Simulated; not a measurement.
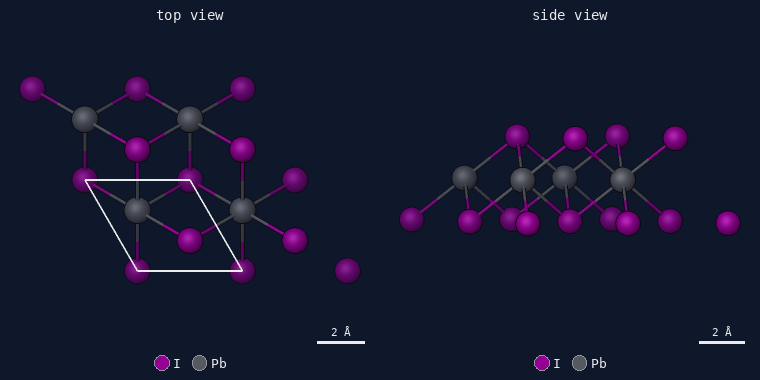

Monolayer PbI2, seen from above and from the side.

Computed with DFT PBE+D3(BJ), scalar-relativistic, plane waves, PAW. Cutoff 420 eV, 21 × 21 k-points, Gaussian smearing 0.05 eV, dipole correction. No spin polarisation. Spin–orbit coupling is left out; with I and Pb it can shift levels and gaps. The semilocal functional makes this wide gap too small, and with it the biases at which current sets in. The run warns that the functional's potential is rough in the thin density of the vacuum, where the tip is; weak contrasts and barriers may feel it.

Model: Tersoff–Hamann, s-wave tip, no tip–sample forces. Zero bias is put in the middle of the gap by convention. Bias windows are sharp sums over the levels of the k mesh.

```yaml
crystal:
  lattice:
    - [4.54664, 0.00000, 0.00000]
    - [-2.27332, 3.93750, 0.00000]
    - [0.00000, 0.00000, 23.81491]
  atoms:
    - { symbol: I, position: [0.00000, 0.00000, 0.41991] }
    - { symbol: Pb, position: [0.33333, 0.66667, 0.49999] }
    - { symbol: I, position: [0.66667, 0.33333, 0.58009] }
```

Predict the constant-height image 4.5 Å above the topmost atom at −1.90 V.

Answer. The brightest spots lie over the top I atoms; the darkest points are over the sites above the Pb atoms 1.9 Å below the top plane. The brightest point carries 3.4 times the current of the darkest.

Describe the constant-height image 4.0 Å above the topmost atom at a sample bias of +2.50 V.

Answer. The brightest spots lie over the top I atoms; the darkest points are over the sites above the Pb atoms 1.9 Å below the top plane. The brightest point carries 1.9 times the current of the darkest.

The computed images, with the atoms seen from above drawn over one corner (deeper ones smaller):

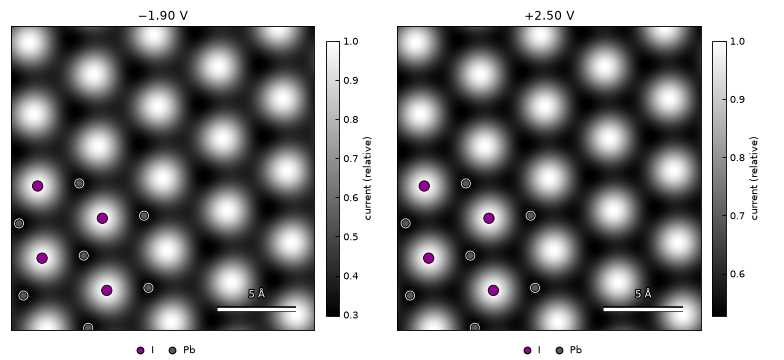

Cost: 3 timed runs behind this (inputs of 3 atoms) needed 51 s to 3.9 min of wall time each, on one thread of Arm Neoverse N1. For example: PBE+D3(BJ) relaxation, 51 s. Launch command: `dft run input.yaml --threads 1 --pin off --max-ram 2211MiB --backend cpu --events-out ev --progress --plain --runs-dir out`. The hosts were shared, and the program was a development build.
